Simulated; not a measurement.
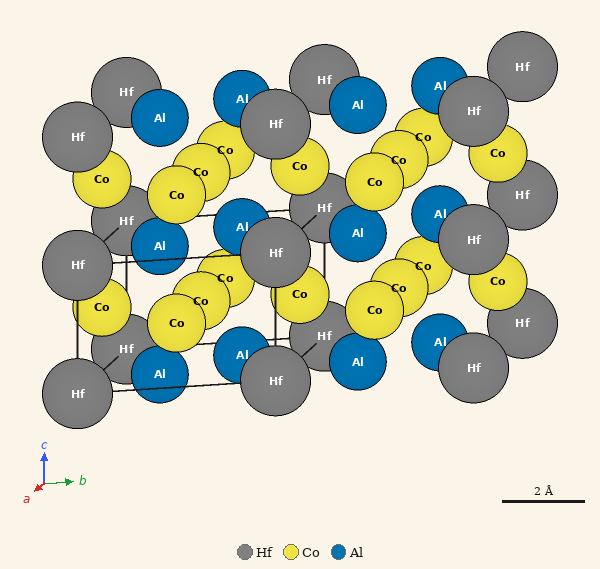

The input geometry (spheres-only view of the cell of the calculation, repeated 1 × 2 × 2, seen slightly off an axis). An atom can appear more than once, as a periodic image.

# Geometry relaxation of HfAl$_{2}$Co$_{3}$ (part 1 of 3)

The run: geometry relaxation of HfAl$_{2}$Co$_{3}$ (6 atoms in the cell). Method and program: DFT PBEsol, scalar-relativistic, plane waves, PAW, no spin polarisation.

The structure was made by swapping elements on the sites of another compound; it need not be a known phase. It belongs to a series of runs on one base structure; here: B -> Al on all its sites, cell and atoms relaxed.

Log
```
Engine: dft, aarch64-unknown-linux-gnu
Pseudopotentials: kind: paw
Pseudopotential: Hf, paw, valence charge 26, recommended cutoff 420 eV (normal), Hf.paw
Pseudopotential: Co, paw, valence charge 17, recommended cutoff 420 eV (normal), Co.paw
Pseudopotential: Al, paw, valence charge 3, recommended cutoff 420 eV (normal), Al.paw
Functional definition: PBEsol
  exchange = pbesol_x
  correlation = pbesol_c
Crystal: 6 atoms, lattice volume = 72.506 Å³
Basis set: ecut = 420 eV, 1433 PW (Γ), exchange–correlation on 72×72×48 points (8 copies of the dense FFT grid, shifted against one another)
Bands: 50, of which v1, the nominal top of the filled ones, is band 42 counted from 1 (41 counted from 0)
Symmetry: 24 space group operations
Space group: P6/mmm (ITA 191), of the structure as read, at distance tolerance 4.2e-5 Å
k-points: 28 of 216
Non-local potential: Hf, projectors of the file, l = 0: 3, l = 1: 2, l = 2: 2, l = 3: 3
Non-local potential: Co, projectors of the file, l = 0: 3, l = 1: 2, l = 2: 3, l = 3: 1
Non-local potential: Al, projectors of the file, l = 0: 2, l = 1: 2, l = 2: 1
PAW form: soft (Blöchl's): semilocal exchange-correlation on the pseudo side does not see the compensation charge
PAW frozen core: Hf, regenerated for the run's functional, and the local potential with it (the file was generated under x = pbe(κ = 0.804, μ = 0.2195149727645171), c = pbe(β = 0.06672455060314922))
PAW frozen core: Co, regenerated for the run's functional, and the local potential with it (the file was generated under x = pbe(κ = 0.804, μ = 0.2195149727645171), c = pbe(β = 0.06672455060314922))
PAW frozen core: Al, regenerated for the run's functional, and the local potential with it (the file was generated under x = pbe(κ = 0.804, μ = 0.2195149727645171), c = pbe(β = 0.06672455060314922))
PAW one-centre angular grid: Hf, 590 points (default); XC on 64 Gauss nodes
PAW one-centre angular grid: Co, 590 points (default); XC on 64 Gauss nodes
PAW one-centre angular grid: Al, 110 points (default); XC on 64 Gauss nodes
Initial density: superposition of atomic densities (neutral atoms: chi_scale 0, normalization atom), corrected by the library's trained network
Initial wavefunctions: pseudopotential atomic-orbital guess
Functional: x = pbesol(κ = 0.804, μ = 0.12345679012345678), c = pbesol(β = 0.046)
SCF iter   1: F=—  HF=-31927.205661 eV  |F-HF|=—  |Δ(HF+E_count)|=         —  Δρ=2.44e-2  dr2=3.11e-1  ethr=1.77e-3  ⟨swp⟩=6.2  Hψ=5024  notcnv=0  defer=2
preconditioner: auto → Kerker (q_TF=auto, 2.790 Å⁻¹)  [metal: Δε(μ)=0.013 eV  Ē_g=11.021 eV  σ=0.100 eV  W_gap=0.07  n_scr=26 (ndim 8)  ℏωp=32.9 eV  f_vac=0.000  D(μ)=4.54/eV (n_scr^D=44)]
SCF iter   2: F=—  HF=-31927.178355 eV  |F-HF|=—  |Δ(HF+E_count)|=   2.73e-2  Δρ=7.40e-3  dr2=3.66e-2  ethr=3.75e-4  ⟨swp⟩=2.0  Hψ=1785  notcnv=0  defer=43
SCF iter   3: F=—  HF=-31927.175087 eV  |F-HF|=—  |Δ(HF+E_count)|=   3.27e-3  Δρ=1.61e-3  dr2=2.58e-3  ethr=4.41e-5  ⟨swp⟩=1.1  Hψ=1351  notcnv=0  defer=43
SCF iter   4: F=—  HF=-31927.174899 eV  |F-HF|=—  |Δ(HF+E_count)|=   1.89e-4  Δρ=5.39e-4  dr2=3.04e-4  ethr=3.10e-6  ⟨swp⟩=2.2  Hψ=2007  notcnv=0  defer=43
SCF iter   5: F=—  HF=-31927.174741 eV  |F-HF|=—  |Δ(HF+E_count)|=   1.57e-4  Δρ=3.17e-4  dr2=6.80e-5  ethr=3.66e-7  ⟨swp⟩=2.2  Hψ=2344  notcnv=0  defer=43
SCF iter   6: F=—  HF=-31927.174667 eV  |F-HF|=—  |Δ(HF+E_count)|=   7.40e-5  Δρ=1.06e-4  dr2=5.57e-6  ethr=8.19e-8  ⟨swp⟩=2.0  Hψ=2341  notcnv=0  defer=43
SCF iter   7: F=—  HF=-31927.174667 eV  |F-HF|=—  |Δ(HF+E_count)|=   1.75e-7  Δρ=5.56e-5  dr2=1.53e-6  ethr=6.71e-9  ⟨swp⟩=2.2  Hψ=2135  notcnv=0  defer=43
SCF iter   8: F=—  HF=-31927.174667 eV  |F-HF|=—  |Δ(HF+E_count)|=   1.66e-7  Δρ=1.23e-5  dr2=1.06e-7  ethr=1.85e-9  ⟨swp⟩=2.3  Hψ=2090  notcnv=0  defer=43
SCF iter   9: F=-31927.174667 eV  HF=-31927.174667 eV  |F-HF|=1.44e-8  |Δ(HF+E_count)|=   2.80e-8  Δρ=4.43e-6  dr2=1.60e-8  ethr=1.20e-10  ⟨swp⟩=8.9  Hψ=5643  notcnv=0
SCF 1 converged in 9 iterations: F = -31927.174667 eV  dr2 = 1.60e-8
  greatest PAW one-centre occupation: 1.001 electrons in one spin orbital (limit 2), on the Co atom at site 1 (counted from 0), in its partial waves of l = 1
relax step   1: F+E_penalty+E_count = -31927.17466691 eV  Δ(F+E_penalty+E_count) = +0.000e0 eV  max|allowed force component| = 7.324e-17 eV/Å  Δτ_max = 0.0000 Å  P = +22.414 GPa  Ω = 72.506 Å³  (9 SCF iters, dr2 threshold 1.00e-7 eV, accepted)
Crystal: 6 atoms, lattice volume = 75.877 Å³
Basis set: ecut = 420 eV, 1481 PW (Γ), exchange–correlation on 72×72×48 points (8 copies of the dense FFT grid, shifted against one another)
Initial density: handed on by an earlier stage of this run
Initial wavefunctions: those handed on with the density
iter 1 solved again at ethr=2.73e-5 eV; its pass at ethr=3.10e-3 eV (dr2=2.27e-2 eV) is discarded
SCF iter   1: F=—  HF=-31927.895585 eV  |F-HF|=—  |Δ(HF+E_count)|=         —  Δρ=6.55e-3  dr2=2.27e-2  ethr=2.73e-5  ⟨swp⟩=1.9  Hψ=7283  notcnv=0
preconditioner: auto → Kerker (q_TF=auto, 2.769 Å⁻¹)  [metal: Δε(μ)=0.052 eV  Ē_g=10.818 eV  σ=0.100 eV  W_gap=0.28  n_scr=26 (ndim 8)  ℏωp=32.2 eV  f_vac=0.000  D(μ)=4.04/eV (n_scr^D=44)]
SCF iter   2: F=—  HF=-31927.890823 eV  |F-HF|=—  |Δ(HF+E_count)|=   4.76e-3  Δρ=3.57e-3  dr2=1.06e-2  ethr=2.73e-5  ⟨swp⟩=1.0  Hψ=1402  notcnv=0
SCF iter   3: F=—  HF=-31927.888770 eV  |F-HF|=—  |Δ(HF+E_count)|=   2.05e-3  Δρ=1.29e-3  dr2=2.12e-3  ethr=1.28e-5  ⟨swp⟩=2.1  Hψ=2029  notcnv=0
SCF iter   4: F=—  HF=-31927.888657 eV  |F-HF|=—  |Δ(HF+E_count)|=   1.13e-4  Δρ=5.57e-4  dr2=1.14e-4  ethr=2.55e-6  ⟨swp⟩=2.0  Hψ=2180  notcnv=0
SCF iter   5: F=—  HF=-31927.888336 eV  |F-HF|=—  |Δ(HF+E_count)|=   3.21e-4  Δρ=2.28e-4  dr2=1.62e-5  ethr=1.38e-7  ⟨swp⟩=2.9  Hψ=2520  notcnv=0
SCF iter   6: F=—  HF=-31927.888227 eV  |F-HF|=—  |Δ(HF+E_count)|=   1.09e-4  Δρ=6.46e-5  dr2=2.80e-6  ethr=1.95e-8  ⟨swp⟩=2.0  Hψ=2565  notcnv=0
SCF iter   7: F=-31927.888226 eV  HF=-31927.888226 eV  |F-HF|=1.38e-7  |Δ(HF+E_count)|=   1.38e-6  Δρ=1.39e-5  dr2=1.41e-7  ethr=7.23e-10  ⟨swp⟩=6.6  Hψ=6202  notcnv=0
SCF 2 converged in 7 iterations: F = -31927.888226 eV  dr2 = 1.41e-7
  greatest PAW one-centre occupation: 1.001 electrons in one spin orbital (limit 2), on the Co atom at site 3 (counted from 0), in its partial waves of l = 1
relax step   2: F+E_penalty+E_count = -31927.88822574 eV  Δ(F+E_penalty+E_count) = -7.136e-1 eV  max|allowed force component| = 6.476e-17 eV/Å  Δτ_max = 0.0000 Å  P = +10.039 GPa  Ω = 75.877 Å³  energy of the carried Pulay correction = -2.750e-3 eV  (7 SCF iters, dr2 threshold 6.00e-7 eV, accepted)
Crystal: 6 atoms, lattice volume = 78.114 Å³
Basis set: ecut = 420 eV, 1529 PW (Γ), exchange–correlation on 72×72×48 points (8 copies of the dense FFT grid, shifted against one another)
iter 1 solved again at ethr=8.39e-5 eV; its pass at ethr=3.10e-3 eV (dr2=6.96e-2 eV) is discarded
SCF iter   1: F=—  HF=-31928.201302 eV  |F-HF|=—  |Δ(HF+E_count)|=         —  Δρ=9.00e-3  dr2=6.92e-2  ethr=8.39e-5  ⟨swp⟩=1.8  Hψ=7394  notcnv=0
preconditioner: auto → Kerker (q_TF=auto, 2.756 Å⁻¹)  [metal: Δε(μ)=0.014 eV  Ē_g=10.659 eV  σ=0.100 eV  W_gap=0.08  n_scr=26 (ndim 8)  ℏωp=31.7 eV  f_vac=0.000  D(μ)=4.13/eV (n_scr^D=44)]
SCF iter   2: F=—  HF=-31928.194879 eV  |F-HF|=—  |Δ(HF+E_count)|=   6.42e-3  Δρ=4.30e-3  dr2=2.23e-2  ethr=8.33e-5  ⟨swp⟩=1.0  Hψ=1402  notcnv=0
SCF iter   3: F=—  HF=-31928.191459 eV  |F-HF|=—  |Δ(HF+E_count)|=   3.42e-3  Δρ=1.91e-3  dr2=3.91e-3  ethr=2.69e-5  ⟨swp⟩=1.8  Hψ=1696  notcnv=0
SCF iter   4: F=—  HF=-31928.191045 eV  |F-HF|=—  |Δ(HF+E_count)|=   4.14e-4  Δρ=3.62e-4  dr2=5.21e-5  ethr=4.71e-6  ⟨swp⟩=1.9  Hψ=1534  notcnv=0
SCF iter   5: F=—  HF=-31928.190903 eV  |F-HF|=—  |Δ(HF+E_count)|=   1.42e-4  Δρ=1.70e-4  dr2=1.99e-5  ethr=6.28e-8  ⟨swp⟩=3.0  Hψ=2741  notcnv=0
SCF iter   6: F=—  HF=-31928.190870 eV  |F-HF|=—  |Δ(HF+E_count)|=   3.27e-5  Δρ=8.72e-5  dr2=3.69e-6  ethr=2.40e-8  ⟨swp⟩=3.0  Hψ=2657  notcnv=0
SCF iter   7: F=—  HF=-31928.190866 eV  |F-HF|=—  |Δ(HF+E_count)|=   3.66e-6  Δρ=3.37e-5  dr2=7.21e-7  ethr=4.44e-9  ⟨swp⟩=2.7  Hψ=2534  notcnv=0
SCF iter   8: F=-31928.190866 eV  HF=-31928.190866 eV  |F-HF|=5.18e-8  |Δ(HF+E_count)|=   1.45e-7  Δρ=8.68e-6  dr2=7.50e-8  ethr=7.23e-10  ⟨swp⟩=6.4  Hψ=5915  notcnv=0
SCF 3 converged in 8 iterations: F = -31928.190866 eV  dr2 = 7.50e-8
relax step   3: F+E_penalty+E_count = -31928.19086603 eV  Δ(F+E_penalty+E_count) = -3.026e-1 eV  max|allowed force component| = 2.776e-17 eV/Å  Δτ_max = 0.0000 Å  P = +2.561 GPa  Ω = 78.114 Å³  energy of the carried Pulay correction = -4.526e-3 eV  (8 SCF iters, dr2 threshold 6.00e-7 eV, accepted)
Crystal: 6 atoms, lattice volume = 78.688 Å³
Basis set: ecut = 420 eV, 1555 PW (Γ), exchange–correlation on 72×72×48 points (8 copies of the dense FFT grid, shifted against one another)
iter 1 solved again at ethr=4.16e-5 eV; its pass at ethr=3.10e-3 eV (dr2=3.46e-2 eV) is discarded
SCF iter   1: F=—  HF=-31928.227354 eV  |F-HF|=—  |Δ(HF+E_count)|=         —  Δρ=6.22e-3  dr2=3.33e-2  ethr=4.16e-5  ⟨swp⟩=2.0  Hψ=6747  notcnv=0
preconditioner: auto → Kerker (q_TF=auto, 2.753 Å⁻¹)  [metal: Δε(μ)=0.025 eV  Ē_g=10.598 eV  σ=0.100 eV  W_gap=0.14  n_scr=26 (ndim 8)  ℏωp=31.6 eV  f_vac=0.000  D(μ)=4.18/eV (n_scr^D=44)]
SCF iter   2: F=—  HF=-31928.224907 eV  |F-HF|=—  |Δ(HF+E_count)|=   2.45e-3  Δρ=2.58e-3  dr2=8.32e-3  ethr=4.01e-5  ⟨swp⟩=1.0  Hψ=1400  notcnv=0
SCF iter   3: F=—  HF=-31928.223901 eV  |F-HF|=—  |Δ(HF+E_count)|=   1.01e-3  Δρ=8.57e-4  dr2=1.09e-3  ethr=1.00e-5  ⟨swp⟩=1.6  Hψ=1442  notcnv=0
SCF iter   4: F=—  HF=-31928.223786 eV  |F-HF|=—  |Δ(HF+E_count)|=   1.16e-4  Δρ=2.53e-4  dr2=3.90e-5  ethr=1.31e-6  ⟨swp⟩=2.0  Hψ=2264  notcnv=0
SCF iter   5: F=—  HF=-31928.223585 eV  |F-HF|=—  |Δ(HF+E_count)|=   2.01e-4  Δρ=1.31e-4  dr2=9.58e-6  ethr=4.70e-8  ⟨swp⟩=3.1  Hψ=2620  notcnv=0
SCF iter   6: F=—  HF=-31928.223583 eV  |F-HF|=—  |Δ(HF+E_count)|=   1.41e-6  Δρ=3.48e-5  dr2=1.28e-6  ethr=1.15e-8  ⟨swp⟩=2.0  Hψ=2284  notcnv=0
SCF iter   7: F=-31928.223583 eV  HF=-31928.223583 eV  |F-HF|=1.46e-7  |Δ(HF+E_count)|=   5.35e-7  Δρ=1.83e-5  dr2=2.44e-7  ethr=7.23e-10  ⟨swp⟩=6.9  Hψ=7018  notcnv=0
SCF 4 converged in 7 iterations: F = -31928.223583 eV  dr2 = 2.44e-7
relax step   4: F+E_penalty+E_count = -31928.22358253 eV  Δ(F+E_penalty+E_count) = -3.272e-2 eV  max|allowed force component| = 3.701e-17 eV/Å  Δτ_max = 0.0000 Å  P = +0.402 GPa  Ω = 78.688 Å³  energy of the carried Pulay correction = -4.983e-3 eV  (7 SCF iters, dr2 threshold 6.00e-7 eV, accepted)
Crystal: 6 atoms, lattice volume = 78.894 Å³
iter 1 solved again at ethr=1.81e-6 eV; its pass at ethr=3.10e-3 eV (dr2=1.50e-3 eV) is discarded
SCF iter   1: F=—  HF=-31928.223991 eV  |F-HF|=—  |Δ(HF+E_count)|=         —  Δρ=1.43e-3  dr2=1.40e-3  ethr=1.81e-6  ⟨swp⟩=2.0  Hψ=5757  notcnv=0
preconditioner: auto → Kerker (q_TF=auto, 2.751 Å⁻¹)  [metal: Δε(μ)=0.031 eV  Ē_g=10.588 eV  σ=0.100 eV  W_gap=0.17  n_scr=26 (ndim 8)  ℏωp=31.6 eV  f_vac=0.000  D(μ)=4.18/eV (n_scr^D=44)]
SCF iter   2: F=—  HF=-31928.223901 eV  |F-HF|=—  |Δ(HF+E_count)|=   9.00e-5  Δρ=4.73e-4  dr2=2.00e-4  ethr=1.68e-6  ⟨swp⟩=1.0  Hψ=1400  notcnv=0
SCF iter   3: F=—  HF=-31928.223732 eV  |F-HF|=—  |Δ(HF+E_count)|=   1.69e-4  Δρ=9.35e-5  dr2=1.13e-5  ethr=2.41e-7  ⟨swp⟩=1.4  Hψ=1445  notcnv=0
SCF iter   4: F=—  HF=-31928.223731 eV  |F-HF|=—  |Δ(HF+E_count)|=   8.96e-7  Δρ=3.96e-5  dr2=1.13e-6  ethr=1.36e-8  ⟨swp⟩=2.0  Hψ=2483  notcnv=0
SCF iter   5: F=—  HF=-31928.223731 eV  |F-HF|=—  |Δ(HF+E_count)|=   2.06e-8  Δρ=1.88e-5  dr2=2.47e-7  ethr=1.37e-9  ⟨swp⟩=3.0  Hψ=2600  notcnv=0
SCF iter   6: F=-31928.223731 eV  HF=-31928.223731 eV  |F-HF|=3.16e-8  |Δ(HF+E_count)|=   3.27e-7  Δρ=9.38e-6  dr2=6.43e-8  ethr=2.97e-10  ⟨swp⟩=5.0  Hψ=5045  notcnv=0
SCF 5 converged in 6 iterations: F = -31928.223731 eV  dr2 = 6.43e-8
  greatest PAW one-centre occupation: 1.001 electrons in one spin orbital (limit 2), on the Co atom at site 2 (counted from 0), in its partial waves of l = 1
relax step   5: F+E_penalty+E_count = -31928.22373099 eV  Δ(F+E_penalty+E_count) = -1.485e-4 eV  max|allowed force component| = 1.850e-17 eV/Å  Δτ_max = 0.0000 Å  P = -0.062 GPa  Ω = 78.894 Å³  energy of the carried Pulay correction = -5.138e-3 eV  (6 SCF iters, dr2 threshold 6.00e-7 eV, accepted)
Basis set: ecut = 420 eV, 1555 PW (Γ), exchange–correlation on 72×72×50 points (8 copies of the dense FFT grid, shifted against one another)
Initial wavefunctions: pseudopotential atomic-orbital guess (no wavefunctions were taken with the density)
iter 1 solved again at ethr=4.61e-7 eV; its pass at ethr=3.10e-3 eV (dr2=3.82e-4 eV) is discarded
SCF iter   1: F=—  HF=-31928.271051 eV  |F-HF|=—  |Δ(HF+E_count)|=         —  Δρ=2.02e-3  dr2=2.35e-4  ethr=4.61e-7  ⟨swp⟩=3.1  Hψ=8234  notcnv=0
preconditioner: auto → Kerker (q_TF=auto, 2.751 Å⁻¹)  [metal: Δε(μ)=0.030 eV  Ē_g=10.588 eV  σ=0.100 eV  W_gap=0.17  n_scr=26 (ndim 8)  ℏωp=31.6 eV  f_vac=0.000  D(μ)=4.18/eV (n_scr^D=44)]
SCF iter   2: F=—  HF=-31928.271502 eV  |F-HF|=—  |Δ(HF+E_count)|=   4.51e-4  Δρ=1.30e-3  dr2=4.64e-4  ethr=2.84e-7  ⟨swp⟩=2.0  Hψ=2571  notcnv=0
SCF iter   3: F=—  HF=-31928.271571 eV  |F-HF|=—  |Δ(HF+E_count)|=   6.87e-5  Δρ=3.22e-4  dr2=4.18e-5  ethr=2.84e-7  ⟨swp⟩=2.0  Hψ=2543  notcnv=0
SCF iter   4: F=—  HF=-31928.271537 eV  |F-HF|=—  |Δ(HF+E_count)|=   3.43e-5  Δρ=7.50e-5  dr2=2.90e-6  ethr=5.04e-8  ⟨swp⟩=2.0  Hψ=2483  notcnv=0
SCF iter   5: F=—  HF=-31928.271531 eV  |F-HF|=—  |Δ(HF+E_count)|=   5.73e-6  Δρ=3.33e-5  dr2=2.63e-7  ethr=3.49e-9  ⟨swp⟩=2.9  Hψ=2557  notcnv=0
SCF iter   6: F=—  HF=-31928.271531 eV  |F-HF|=—  |Δ(HF+E_count)|=   3.60e-7  Δρ=1.95e-5  dr2=1.66e-7  ethr=3.16e-10  ⟨swp⟩=2.0  Hψ=2588  notcnv=0
SCF iter   7: F=—  HF=-31928.271531 eV  |F-HF|=—  |Δ(HF+E_count)|=   3.06e-9  Δρ=3.71e-6  dr2=1.19e-8  ethr=2.00e-10  ⟨swp⟩=1.0  Hψ=1407  notcnv=0
SCF iter   8: F=-31928.271531 eV  HF=-31928.271531 eV  |F-HF|=7.60e-10  |Δ(HF+E_count)|=  6.77e-10  Δρ=1.32e-6  dr2=1.11e-9  ethr=7.23e-12  ⟨swp⟩=4.2  Hψ=4956  notcnv=0
SCF 6 converged in 8 iterations: F = -31928.271531 eV  dr2 = 1.11e-9
  greatest PAW one-centre occupation: 1.000 electrons in one spin orbital (limit 2), on the Co atom at site 1 (counted from 0), in its partial waves of l = 1
relax step   6: F+E_penalty+E_count = -31928.27153117 eV  Δ(F+E_penalty+E_count) = -4.780e-2 eV  max|allowed force component| = 1.850e-17 eV/Å  Δτ_max = 0.0000 Å  P = +1.051 GPa  Ω = 78.894 Å³  stress off target by 2.73e0 GPa  SCF on the basis re-selected at this cell (its energy is not comparable with the rows above)  (8 SCF iters)
basis re-selected at this cell: Δ(F+E_penalty+E_count) = -4.780e-2 eV, ΔP = +1.113 GPa vs the last step (what re-selecting the basis moved, of the pressure what is left beyond the Pulay correction that the steps carried, after the strain that the cell walked since its last selection, with what the two solves' SCF thresholds leave and, on support functions, any second-order correction that the steps lacked; it is no measure of the basis error at this ecutwfc). The dense FFT grid was sized anew with the basis: this SCF ran on 36×36×25 points, the steps before it on 36×36×24, so part of this shift can come from that change (see relax.cell in the input reference). This SCF's stress stands 2.73e0 GPa from its target on what of the cell is left free (relax.cell.stress_tol is 5.00e-1 GPa) and its largest allowed force component is 1.85e-17 eV/Å (relax.f_tol is 5.00e-2 eV/Å): not within both, so this SCF does not close the relaxation
Crystal: 6 atoms, lattice volume = 79.213 Å³
iter 1 solved again at ethr=3.47e-6 eV; its pass at ethr=3.10e-3 eV (dr2=2.88e-3 eV) is discarded
SCF iter   1: F=—  HF=-31928.277831 eV  |F-HF|=—  |Δ(HF+E_count)|=         —  Δρ=1.72e-3  dr2=2.84e-3  ethr=3.47e-6  ⟨swp⟩=1.5  Hψ=5766  notcnv=0
preconditioner: auto → Kerker (q_TF=auto, 2.750 Å⁻¹)  [metal: Δε(μ)=0.027 eV  Ē_g=10.564 eV  σ=0.100 eV  W_gap=0.15  n_scr=26 (ndim 8)  ℏωp=31.5 eV  f_vac=0.000  D(μ)=4.32/eV (n_scr^D=44)]
SCF iter   2: F=—  HF=-31928.277636 eV  |F-HF|=—  |Δ(HF+E_count)|=   1.94e-4  Δρ=8.27e-4  dr2=8.94e-4  ethr=3.42e-6  ⟨swp⟩=1.0  Hψ=1400  notcnv=0
SCF iter   3: F=—  HF=-31928.277513 eV  |F-HF|=—  |Δ(HF+E_count)|=   1.24e-4  Δρ=3.24e-4  dr2=1.22e-4  ethr=1.08e-6  ⟨swp⟩=1.2  Hψ=1429  notcnv=0
SCF iter   4: F=—  HF=-31928.277471 eV  |F-HF|=—  |Δ(HF+E_count)|=   4.21e-5  Δρ=6.82e-5  dr2=2.20e-6  ethr=1.47e-7  ⟨swp⟩=2.0  Hψ=1662  notcnv=0
SCF iter   5: F=—  HF=-31928.277471 eV  |F-HF|=—  |Δ(HF+E_count)|=   4.96e-7  Δρ=3.71e-5  dr2=8.77e-7  ethr=2.65e-9  ⟨swp⟩=2.4  Hψ=2486  notcnv=0
SCF iter   6: F=-31928.277470 eV  HF=-31928.277470 eV  |F-HF|=1.34e-7  |Δ(HF+E_count)|=   8.61e-7  Δρ=1.43e-5  dr2=1.36e-7  ethr=7.23e-10  ⟨swp⟩=5.8  Hψ=5699  notcnv=0
SCF 7 converged in 6 iterations: F = -31928.277470 eV  dr2 = 1.36e-7
  greatest PAW one-centre occupation: 1.000 electrons in one spin orbital (limit 2), on the Co atom at site 3 (counted from 0), in its partial waves of l = 1
relax step   7: F+E_penalty+E_count = -31928.27747018 eV  Δ(F+E_penalty+E_count) = -5.939e-3 eV  max|allowed force component| = 3.701e-17 eV/Å  Δτ_max = 0.0000 Å  P = +0.235 GPa  Ω = 79.213 Å³  energy of the carried Pulay correction = -1.906e-4 eV  (6 SCF iters, dr2 threshold 6.00e-7 eV, accepted)
Crystal: 6 atoms, lattice volume = 79.308 Å³
iter 1 solved again at ethr=1.17e-7 eV; its pass at ethr=3.10e-3 eV (dr2=9.71e-5 eV) is discarded
```

Time and hardware: the PBEsol cell relaxation behind this (6 atoms in its input) needed 67 s of wall time on one thread of Arm Neoverse V1, with a peak memory of 0.42 GiB. The command was `dft run input.yaml --threads 1 --pin off --max-ram 2560MiB --backend cpu --events-out ev --progress --plain --runs-dir out`. The host was shared with other jobs. The program was a development build.
